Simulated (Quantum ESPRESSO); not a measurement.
# Bands of TlCl along high-symmetry lines

TlCl (space group Pm3̄m, No. 221); a = 3.834 Å. The bands below were computed with PBE in Quantum ESPRESSO (a plane-wave cutoff of 735 eV). Dots are the computed points. Zero is the top of the valence band.

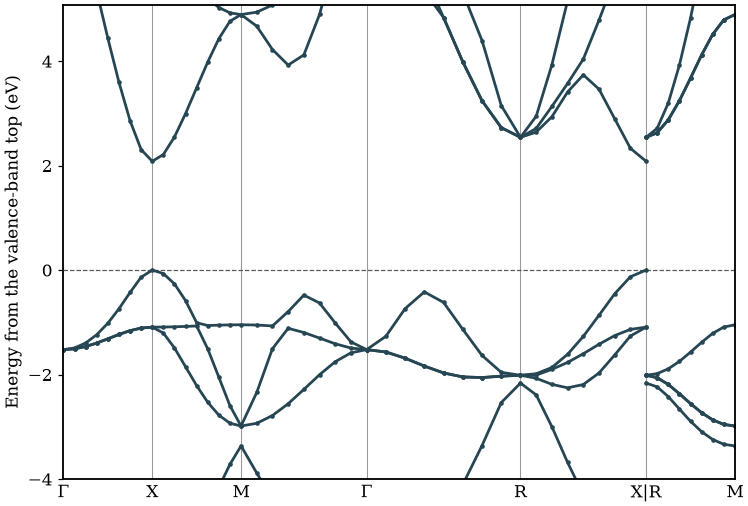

Both band edges lie at X on this path. The smallest gap on the path, 2.08 eV, is a vertical one to within 0.01 eV. PBE as a rule gives too small a gap, so the measured one is probably larger. No spin–orbit coupling is included, which for Tl changes the bands noticeably.

| point | highest filled (eV) | lowest empty (eV) | difference (eV) |
| --- | --- | --- | --- |
| Γ | −1.52 | 7.80 | 9.33 |
| X | 0.00 | 2.08 | 2.08 |
| M | −1.05 | 4.89 | 5.94 |
| R | −2.01 | 2.54 | 4.55 |

Some of these levels lie outside the frame of the plot.

Measured cost of this study's runs, whether or not they are used above (Quantum ESPRESSO's pw.x, PBE, TlCl, 2 atoms, cutoff 54 Ry), all on 4 MPI ranks of Arm Neoverse V1, shared host:

| run | k-mesh | wall time |
| --- | --- | --- |
| SCF | 6×6×6 | 4 s |
| bands at fixed density | – | 3.3 s |

Each time is that of one step. Some steps read the files of earlier runs, which need not all be listed here.

[This study's Quantum ESPRESSO runs used version 7.5.]
